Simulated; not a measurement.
## Br: single-point calculation

- system: Br (I4/mmm, 1 atom in the cell)
- method: DFT LDA+D3(BJ), scalar-relativistic, plane waves, PAW, no spin polarisation

The structure derives from a Materials Project entry. Figures and captions count atoms from 1; the log counts them from 0 in places.

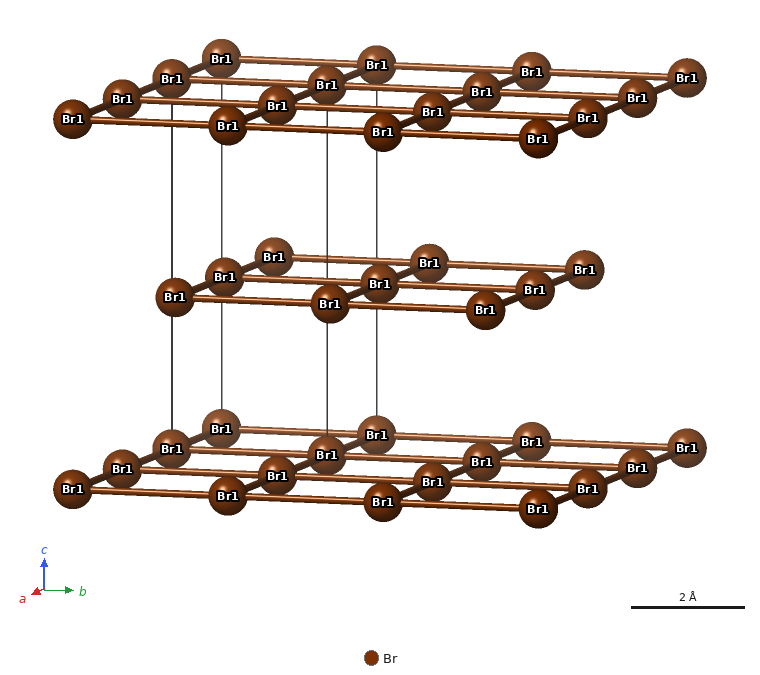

The input geometry (ball-and-stick view of the cell 2 times as large as that of the calculation, set on its symmetry axes, repeated 3 × 3 × 1, seen slightly off an axis; atoms are numbered from 1 in the order of the input). Near neighbours in the crystal (not all of them lie inside the picture): Br has 4 Br at 2.90 Å.

The input
```yaml
crystal:
  lattice:
    - [-1.450696894, 1.450696894, 3.3253737058]
    - [1.450696894, -1.450696894, 3.3253737058]
    - [1.450696894, 1.450696894, -3.3253737058]
  atoms:
    - { symbol: Br, position: [0.0, 0.0, 0.0] }
basis:
  ecutwfc: 420
kpoints:
  mp_grid: { grid: [22, 22, 22] }
hamiltonian:
  xc: lda
  pseudopotentials: { kind: paw }
  dispersion: d3bj
scf:
  occupations: { method: gaussian, width: 0.15 }
output:
  forces: true
  stress: true
  eigenvalues: true
  write_density: true
  write_potential: true
  elf: true
  volumetric_format: npy
```

Run on 1 thread of Arm Neoverse N1, 98 GiB of memory available, shared host.

Run as:
```bash
dft run input.yaml --threads 1 --pin off --max-ram 2048MiB --backend cpu --events-out ev --progress --plain --runs-dir out
```

What the program printed
```
Warning: the engine holds no damping parameters fitted to this dispersion correction and functional, so the run takes those fitted to pbe (hamiltonian.dispersion, under Limitations)
Engine: dft, aarch64-unknown-linux-gnu
Pseudopotentials: kind: paw
Pseudopotential: Br, paw, valence charge 7, recommended cutoff 420 eV (normal), Br.paw
Functional definition: SPW92
  exchange = slater_x
  correlation = pw_c
Crystal: 1 atoms, lattice volume = 27.993 Å³
Basis set: ecut = 420 eV, 559 PW (Γ)
Bands: 8, of which v1, the nominal top of the filled ones, is band 4 counted from 1 (3 counted from 0)
Symmetry: 16 space group operations
Space group: I4/mmm (ITA 139), of the structure as read, at distance tolerance 3.0e-5 Å
k-points: 834 of 10648
Non-local potential: Br, projectors of the file, l = 0: 2, l = 1: 2, l = 2: 2
PAW form: soft (Blöchl's): semilocal exchange-correlation on the pseudo side does not see the compensation charge
PAW frozen core: Br, regenerated for the run's functional, and the local potential with it (the file was generated under x = pbe(κ = 0.804, μ = 0.2195149727645171), c = pbe(β = 0.06672455060314922))
PAW one-centre angular grid: Br, 110 points (default); XC on 64 Gauss nodes
Initial density: superposition of atomic densities (neutral atoms: chi_scale 0, normalization atom), corrected by the library's trained network
Initial wavefunctions: pseudopotential atomic-orbital guess
Functional: x = slater, c = lda
SCF iter   1: F=—  HF=-2693.948395 eV  |F-HF|=—  |Δ(HF+E_count)|=         —  Δρ=3.95e-3  dr2=2.13e-3  ethr=1.77e-3  ⟨swp⟩=7.3  Hψ=58526  notcnv=0
preconditioner: auto → none  [metal: Δε(μ)=0.006 eV  Ē_g=16.037 eV  σ=0.150 eV  W_gap=0.02  n_scr=2 (ndim 8)  ℏωp=18.6 eV  f_vac=0.000  D(μ)=0.50/eV (n_scr^D=0)  sad-step TF]
SCF iter   2: F=—  HF=-2693.948079 eV  |F-HF|=—  |Δ(HF+E_count)|=   3.16e-4  Δρ=2.38e-3  dr2=9.14e-4  ethr=3.05e-5  ⟨swp⟩=2.1  Hψ=14680  notcnv=0
SCF iter   3: F=—  HF=-2693.948053 eV  |F-HF|=—  |Δ(HF+E_count)|=   2.55e-5  Δρ=5.85e-4  dr2=9.83e-5  ethr=1.31e-5  ⟨swp⟩=1.6  Hψ=7927  notcnv=0
SCF iter   4: F=—  HF=-2693.948012 eV  |F-HF|=—  |Δ(HF+E_count)|=   4.10e-5  Δρ=2.08e-4  dr2=9.80e-6  ethr=1.40e-6  ⟨swp⟩=2.1  Hψ=9283  notcnv=0
SCF iter   5: F=—  HF=-2693.948011 eV  |F-HF|=—  |Δ(HF+E_count)|=   1.08e-6  Δρ=1.55e-4  dr2=5.79e-6  ethr=1.40e-7  ⟨swp⟩=2.0  Hψ=9326  notcnv=0
SCF iter   6: F=—  HF=-2693.948009 eV  |F-HF|=—  |Δ(HF+E_count)|=   2.08e-6  Δρ=7.18e-5  dr2=1.25e-6  ethr=8.27e-8  ⟨swp⟩=1.2  Hψ=6659  notcnv=0
SCF iter   7: F=-2693.948008 eV  HF=-2693.948009 eV  |F-HF|=3.08e-8  |Δ(HF+E_count)|=   5.55e-7  Δρ=1.32e-5  dr2=4.84e-8  ethr=1.43e-9  ⟨swp⟩=8.6  Hψ=44559  notcnv=0
SCF 1 converged in 7 iterations: F = -2693.948008 eV  dr2 = 4.84e-8
  greatest PAW one-centre occupation: 0.927 electrons in one spin orbital (limit 2), on the Br atom at site 0 (counted from 0), in its partial waves of l = 0
```

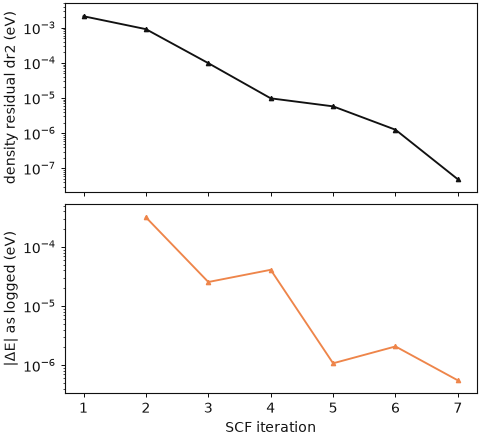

Convergence of the self-consistent field: density residual dr2 and size of the energy change against the SCF iteration. The residual falls at every step.

```
SCF converged after 7 iterations
Free energy (F): -2693.948008 eV
Harris-Foulkes:  -2693.948009 eV  (|F-HF|=3.08e-8)
Internal energy: -2693.942424 eV  (E = F + TS)
E sigma→0 (E₀):  -2693.945216 eV
Entropy (-TS):   -0.005585 eV (-5.585 meV/atom)
Fermi energy:    3.527873 eV
--- Per-component energies (eV) ---
  E_band       = -17.107668
  E_kinetic    = 131.253763
  E_local      = -189.790629  (includes V_loc(G=0)·N_el)
  E_nonlocal   = 71.542953
  E_hartree    = 42.493422
  E_xc         = -259.251934
  E_vxc        = -102.500748  (∫ρ·V_xc dr)
  E_paw        = -2161.127841  (= ΣΔE_a)
  E_vpaw       = -12.601285  (= ΣTr[D̂ρ^β])
  E_aug_tail   = -0.000000  (compensation charges beyond the density's cutoff)
  E_ewald      = -329.006603
  E_disp       = -0.262064  (pairwise vdW)
  E_core_change = 0.206511  (= ΣΔE_core)
  E_smearing   = -0.005585  (= −TS)
  E_closure    = -0.000000  (closes the sum)
  Σ components = -2693.948008   (vs F -2693.948008, Δ=0.00e0)
--- Forces (eV/Å), atoms counted from 1 ---
  atom   1  Br     0.00000000     0.00000000    -0.00000000
  max |Σ_I F_I| component: 1.26e-29 eV/Å
--- Stress (GPa, compression-positive) ---
       -7.800579       0.000000       0.000000
        0.000000      -7.800579       0.000000
       -0.000000       0.000000      -1.549205
  P = ⅓ Tr σ = -5.7168 GPa (-57.168 kbar)
--- Band table (eV; the first three rows and the last of 834) ---
  k-point 0: bands = ["-12.4900", "2.0344", "4.4523", "4.4523", "9.3301", "13.6877", "14.0282", "18.8528"]
  k-point 1: bands = ["-12.4443", "2.0594", "4.2378", "4.2763", "9.4691", "13.9789", "14.2769", "17.9107"]
  k-point 2: bands = ["-12.3090", "2.1315", "3.6897", "3.8103", "9.8201", "14.7891", "14.9763", "16.8167"]
  k-point 833: bands = ["-12.0758", "-0.9662", "4.1518", "4.1518", "12.3179", "12.7622", "16.4183", "23.2767"]
```

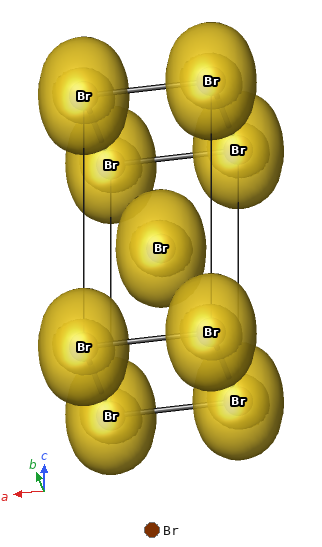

Isosurface of the ELF at 0.75 (yellow), seen at an oblique angle. Only the valence region is drawn (cores and ρ < 0.01 e/Å³ removed). Sticks mark near contacts. The outline is the cell set on symmetry axes. Profiles from the grid: Br–Br (2.90 Å): the ELF peaks at about 0.85 between the atoms. The fields are those of the smooth PAW valence density.

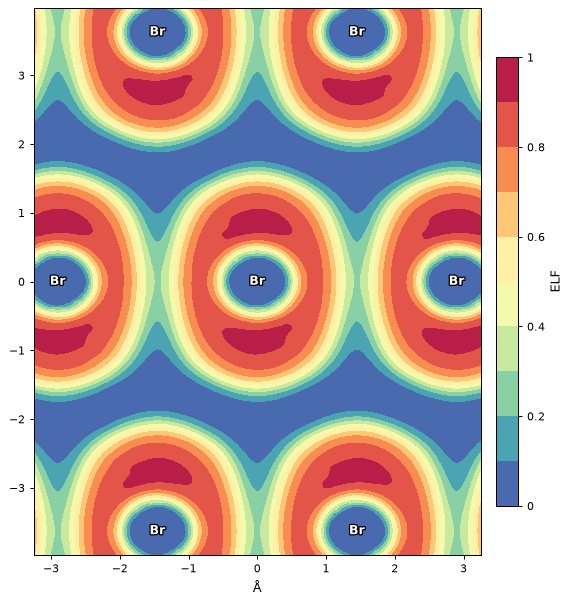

Electron localisation function on the (011̄) plane of the conventional cell. The section cuts through Br sites. Br–Br (2.90 Å): the ELF peaks at about 0.85 between the atoms.

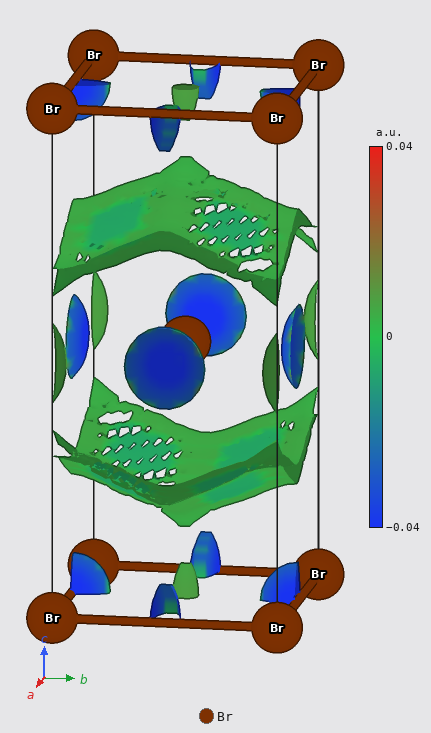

Non-covalent interaction (NCI) plot: the surface where the reduced density gradient is 0.4, for densities under 0.05 a.u., coloured by sign(λ₂)ρ; seen slightly off an axis. The outline is the cell set on symmetry axes. Sheets between layers or molecules: weak, van der Waals-like contact (green) (×2) Between Br on one side and Br on the other: a weak, van der Waals-like contact (green) (×2)

Key numbers

- outcome: converged
- space group (tolerance 0.01 Å): I4/mmm (139)
- electrons treated: 7
- free energy: −2693.9480 eV
- Fermi energy: 3.528 eV
- gap on the k-point mesh: none (metallic)
- pressure: −5.72 GPa
- largest force (length of the vector): under 0.001 eV/Å
- wall time: 31 s
- peak memory: 0.44 GiB

Notes on the run: the dispersion correction has no parameters fitted for this combination and takes those fitted for PBE. The cell holds an odd number of electrons but the run has no spin polarisation, so it comes out as a metal.
